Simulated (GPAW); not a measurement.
# X-ray absorption near the Sc K edge of Sc₂C in polarised light

Sc₂C in the trigonal space group P3̄m1, with a = 3.333 Å and c = 5.650 Å. The absorbing Sc atom has three C at 2.28 Å as nearest neighbours. GPAW gave the spectrum, with LDA and dipole transitions into the empty bands. One of the 9 atoms of the repeated cell carries a core hole, and the excited electron sits in the lowest empty state. The lines are broadened by a Gaussian of 0.9 eV full width that widens to 3.5 eV at 25 eV.

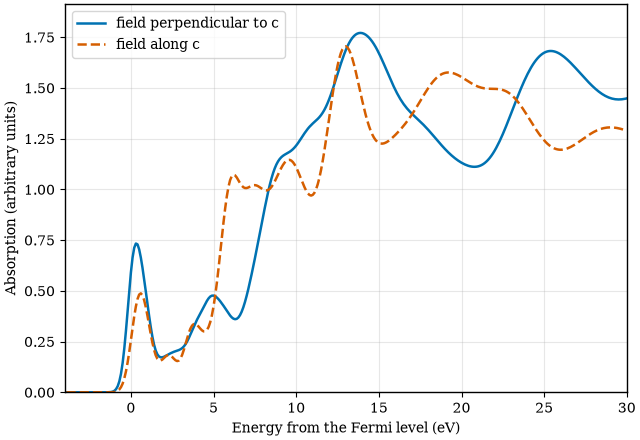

The highest maximum belongs to the field perpendicular to c, at 13.9 eV; the curve for the field along c peaks at 13.0 eV with 96 % of that height. At a K edge the field picks out the empty p states that point along it, so the difference shows how these are oriented. The curves are means over the equivalent atoms of the cell. Quadrupole transitions into the 3d states, which add to the pre-edge, are left out. The cell is small for a core hole: its images are 5.7 Å away. The structure is taken as given: this run doesn't tell whether it is the form that the compound takes at room conditions.

Values given without a source come from calculations.

What the underlying runs cost (GPAW, LDA, Sc2C, cutoff 430 eV), all on 2 MPI ranks of Arm Neoverse V2, shared host:

| run | atoms | k-mesh | spectrum's k-mesh | empty bands | core hole | wall time |
| --- | --- | --- | --- | --- | --- | --- |
| SCF | 3 | 9×9×5 | – | – | – | 37 s |
| core-level spectrum | 9 | 5×5×5 | 5×5×5 | 130 | XCH | 11 min |
